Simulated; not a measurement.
# Dielectric function of SrTiO₃

Tausonite (SrTiO₃), cubic, space group Pm3̄m (No. 221), with a = 3.905 Å. The run used PBEsol and spin–orbit coupling, for independent particles, on a mesh of 8 × 8 × 8 k-points with the bands interpolated in between, with Gaussian lines of 0.17 eV full width.

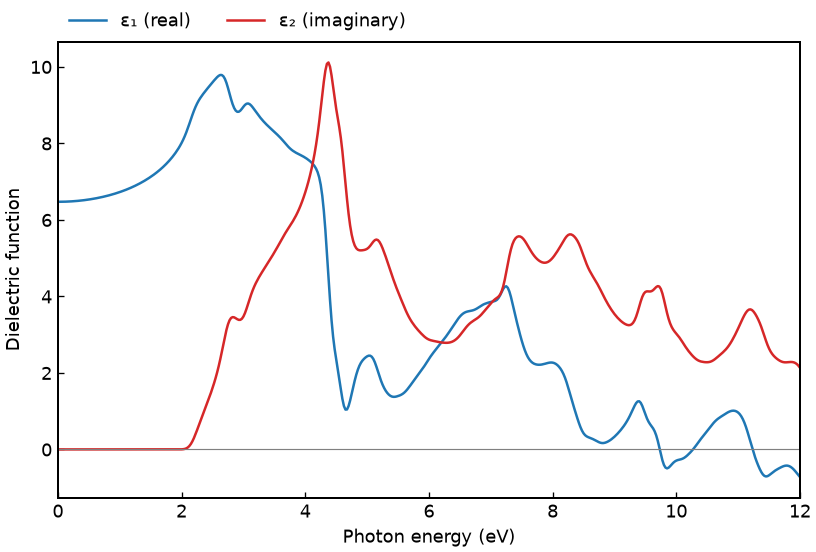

## Read from the plot

1. What refractive index does the plot give for light well below the gap?
2. At which photon energy is ε₂ largest?

## Answers

1. √6.47 = 2.54.
2. At 4.4 eV.

The attraction between electron and hole is left out; it would move strength to lower energies. Local fields are left out too. The smallest gap of all, 1.82 eV, is indirect; the weak absorption that sets in there needs phonons and is missing here. PBEsol as a rule gives too small gaps, so direct absorption probably starts at a higher energy in the real crystal.

Unless a measurement is named, the values are calculated.

The run (SCF, optical response and bands, PBEsol, spin-orbit, SrTiO3, 5 atoms, k-mesh 6×6×6, cutoff 420 eV, dense mesh 8×8×8) took 2.1 min on 4 threads of Arm Neoverse V2, shared host.
